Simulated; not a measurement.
# Ti (P6/mmm): band structure

Does Ti (P6/mmm) have a gap, and where are its band edges? Aim: a band structure, for Ti (P6/mmm), run from a script.

Program: an electronic-structure code, driven from Python. Level of theory: DFT LDA, plane waves, PAW. These are calculated values, not measurements.

**1. The system**

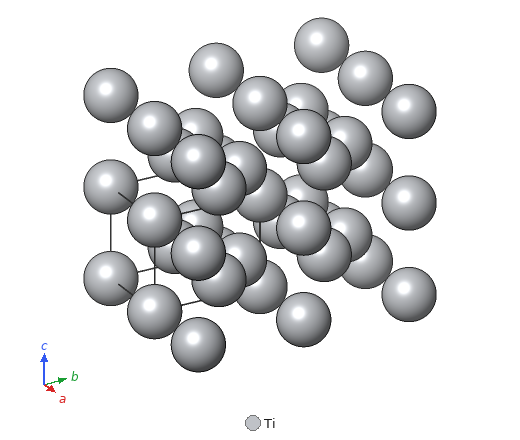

The starting structure, viewed slightly off an axis; titanium light grey. 2×2×2 cells are drawn. Atoms on cell faces are repeated.

No structure file is read: the coordinates are typed or built in the script.

**2. Script**

bands_ti.py

```python
"""Band structure of Ti."""

from dataclasses import dataclass
import sys

import dft as az
import matplotlib.pyplot as plt
import numpy as np
from pymatgen.core import Structure


@dataclass(frozen=True)
class Options:
    filling: str = "fermi_dirac"
    cutoff_ev: int = 420
    functional: str = "lda"
    mesh: tuple[int, ...] = (8, 8, 12)
    extra_bands: int = 8


settings = Options()

system = (
    az.Lattice.of((4.6, 0.0, 0.0), (-2.3, 3.983717, 0.0), (0.0, 0.0, 2.82))
    .atom("Ti", (0.0, 0.0, 0.0))
    .atom("Ti", (1 / 3, 2 / 3, 0.5))
    .atom("Ti", (2 / 3, 1 / 3, 0.5))
)

# high-symmetry points in fractions of the reciprocal vectors
path = [
    ("G", (0.0, 0.0, 0.0)),
    ("M", (0.5, 0.0, 0.0)),
    ("K", (0.33333, 0.33333, 0.0)),
    ("G", (0.0, 0.0, 0.0)),
    ("A", (0.0, 0.0, 0.5)),
    ("L", (0.5, 0.0, 0.5)),
    ("H", (0.33333, 0.33333, 0.5)),
    ("A", (0.0, 0.0, 0.5)),
]
model = (
    system.calculation()
    .occupations(settings.filling)
    .basis(settings.cutoff_ev)
    .functional(settings.functional)
    .kpoints(*settings.mesh)
    .band_structure([point for _, point in path], intervals=8)
    .scf(extra_bands=settings.extra_bands)
    .density_of_states(energy_step=0.05, projected=True)
)
try:
    done = model.run(threads=1)
except az.NonConvergedError as error:
    sys.exit(f"no convergence: {error}")
except az.RefusalError as error:
    sys.exit(f"input refused: {error}")
data = done.report

energy = data["free_energy_ev"]
print("F of the Ti cell: {:.6f} eV = {:.6f} Ry = {:.6f} Ha".format(energy, energy / 13.605693, energy / 27.211386))
print("Fermi level {:.4f} eV, {} k-points, {} symmetry operations".format(data["fermi_energy_ev"], data["n_kpoints"], data["n_symmetry_ops"]))

dos = done.density_of_states()
energy = np.asarray(dos.energies_ev) - dos.fermi_ev
projected = done.projected_density_of_states()
# electrons in each projected shell, from the curves below the Fermi level
step = energy[1] - energy[0]
for index, site in enumerate(projected.sites):
    for shell in site.shells:
        curve = sum(np.sum(part.g_bin_mean_per_ev, axis=0) for part in shell.curves)
        print(f"site {index} {site.species:2s} {shell.label:3s} filled {curve[energy <= 0].sum() * step:7.3f}  at E_F {np.interp(0, energy, curve):7.3f} /eV")

final = Structure(done.lattice.cell_ang, [s.symbol for s in done.lattice.sites], [s.position_frac for s in done.lattice.sites])
# count neighbours out to a fixed multiple of the shortest distance
for index, (site, neighbours) in enumerate(zip(final, final.get_all_neighbors(5.5))):
    first = min(n.nn_distance for n in neighbours)
    shell = [n for n in neighbours if n.nn_distance < 1.2 * first]
    mean = sum(n.nn_distance for n in shell) / len(shell)
    print(f"atom {index} {site.specie.symbol}: {len(shell)} neighbours within 1.2 of the shortest distance, mean {mean:.3f} A")

bands = done.band_structure()
fermi = bands.fermi_energy_ev
print(f"zero of the bands: {fermi:.3f} eV, the Fermi level found on the SCF mesh")
reciprocal = 2 * np.pi * np.linalg.inv(done.lattice.cell_ang).T
steps = np.linalg.norm(np.diff(bands.kpoints_frac @ reciprocal, axis=0), axis=1)
distance = np.concatenate([[0], np.cumsum(steps)])
fig, ax = plt.subplots(figsize=(5, 4))
for channel, colour in zip(bands.channels, ("C0", "C3")):
    ax.plot(distance, channel.eigenvalues_ev - fermi, colour, lw=1)
ax.set_xticks(distance[::8], [label for label, _ in path])
ax.set(ylim=(-4, 4), ylabel="E - E_F (eV)", xlim=(0, distance[-1]))
ax.grid(axis="x")
fig.savefig("bands.png", dpi=100)
first = bands.channels[0].eigenvalues_ev - fermi
near = np.argsort(np.abs(first.mean(axis=0)))[:4]
for band in sorted(near):
    print(f"band {band + 1}: {first[:, band].min():.3f} to {first[:, band].max():.3f} eV")
```

**3. What the engine is handed**

The engine receives this input:

```yaml
crystal:
  lattice:
    - [4.6, 0.0, 0.0]
    - [-2.3, 3.983717, 0.0]
    - [0.0, 0.0, 2.82]
  atoms:
    - { symbol: Ti, position: [0.0, 0.0, 0.0] }
    - { symbol: Ti, position: [0.3333333333333333, 0.6666666666666666, 0.5] }
    - { symbol: Ti, position: [0.6666666666666666, 0.3333333333333333, 0.5] }
basis:
  ecutwfc: 420.0
kpoints:
  mp_grid:
    grid: [8, 8, 12]
  band_path:
    path:
      - [0.0, 0.0, 0.0]
      - [0.5, 0.0, 0.0]
      - [0.33333, 0.33333, 0.0]
      - [0.0, 0.0, 0.0]
      - [0.0, 0.0, 0.5]
      - [0.5, 0.0, 0.5]
      - [0.33333, 0.33333, 0.5]
      - [0.0, 0.0, 0.5]
    npoints: 8
hamiltonian:
  xc: lda
scf:
  n_extra_bands: 8
  occupations:
    method: fermi_dirac
output:
  dos:
    de: 0.05
    projected: true
```

**4. Running it**

On the command line:

```sh
> python bands_ti.py
```

Output:

```text
F of the Ti cell: -7350.897421 eV = -540.281000 Ry = -270.140500 Ha
Fermi level 13.0427 eV, 70 k-points, 24 symmetry operations
site 0 Ti 3S  filled   1.931  at E_F   0.001 /eV
site 0 Ti 4S  filled   0.917  at E_F   0.061 /eV
site 0 Ti 3P  filled   5.991  at E_F   0.002 /eV
site 0 Ti 3D  filled   2.862  at E_F   0.364 /eV
site 1 Ti 3S  filled   1.921  at E_F   0.001 /eV
site 1 Ti 4S  filled   0.900  at E_F   0.021 /eV
site 1 Ti 3P  filled   5.983  at E_F   0.003 /eV
site 1 Ti 3D  filled   3.129  at E_F   0.557 /eV
site 2 Ti 3S  filled   1.921  at E_F   0.001 /eV
site 2 Ti 4S  filled   0.900  at E_F   0.021 /eV
site 2 Ti 3P  filled   5.983  at E_F   0.003 /eV
site 2 Ti 3D  filled   3.129  at E_F   0.557 /eV
atom 0 Ti: 14 neighbours within 1.2 of the shortest distance, mean 2.980 A
atom 1 Ti: 11 neighbours within 1.2 of the shortest distance, mean 2.877 A
atom 2 Ti: 11 neighbours within 1.2 of the shortest distance, mean 2.877 A
zero of the bands: 13.043 eV, the Fermi level found on the SCF mesh
band 17: -1.557 to -0.287 eV
band 18: -1.557 to 0.200 eV
band 19: -0.067 to 1.195 eV
band 20: 0.238 to 1.195 eV
```

It took 7.9 s on 1 thread of Arm Neoverse V1, shared host; peak memory 0.45 GiB.

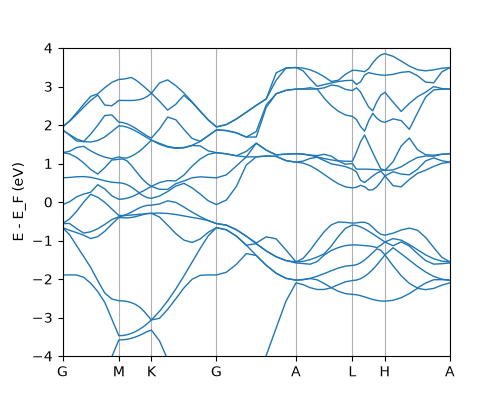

The script's own figure, bands.png.

**5. The run's own record**

The report of the run holds:

```
                                                                  item        value
                                                     SCF cycles in all            7
                                                       k-points solved           70
                                                           plane waves          987
                                                                 bands           26
                                                     valence electrons           36
                                                      free energy (eV)  -7350.89742
                                                      Fermi level (eV)       13.043
lowest empty less highest filled level on the mesh, by band count (eV)       -0.281
```

**6. Band structure**

The run's results hold a band table, bands.tsv.

bands.tsv at the labelled points (eV, zero at the Fermi level; the bands nearest the Fermi level):

```tsv
point	band 15	band 16	band 17	band 18	band 19	band 20	band 21	band 22
Γ	-0.67	-0.67	-0.56	-0.56	-0.07	0.63	1.28	1.28
M	-2.56	-0.40	-0.38	-0.35	0.07	0.50	1.11	1.17
K	-3.06	-0.29	-0.29	-0.08	0.09	0.41	0.41	1.61
Γ	-0.67	-0.67	-0.56	-0.56	-0.07	0.63	1.28	1.28
A	-2.03	-1.58	-1.56	-1.56	1.03	1.03	1.25	1.25
L	-1.65	-1.11	-0.60	-0.55	0.37	0.85	1.00	1.06
H	-1.37	-1.04	-1.04	-0.86	0.68	0.68	0.82	0.82
A	-2.03	-1.58	-1.56	-1.56	1.03	1.03	1.25	1.25
```

**7. Density of states**

From dos.tsv among the run's results, states per cell in windows of 2 eV from the Fermi level (on a coarse mesh the curve is spiky, and it ends where the bands solved end):

```
from  to  states
 -10  -8    0.00
  -8  -6    0.00
  -6  -4    0.57
  -4  -2    3.04
  -2   0    8.35
   0   2    9.87
   2   4    6.17
```

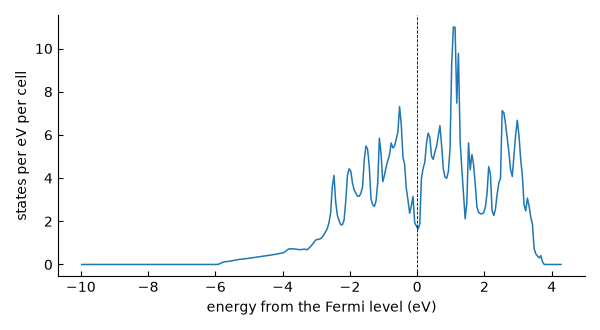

Density of states.

**8. Results**

```
         quantity                               value
      free energy  -7350.8974 eV (-2450.2991 eV/atom)
bands on the path               cross the Fermi level
```

In words: Bands cross the Fermi level along the path, so it is a metal at this level. Spin is left out of this run. Only differences from the Fermi energy are physical; the zero of the scale is a convention. Projections exist only for the shells that the potentials hold, some of them semicore, and samples at single energies can miss narrow peaks. This isn't the structure that Ti takes at ambient conditions. Levels are Kohn-Sham eigenvalues on this mesh. The computed bands are complete only to about 2.0 eV above the Fermi level; beyond that the density of states is undercounted.
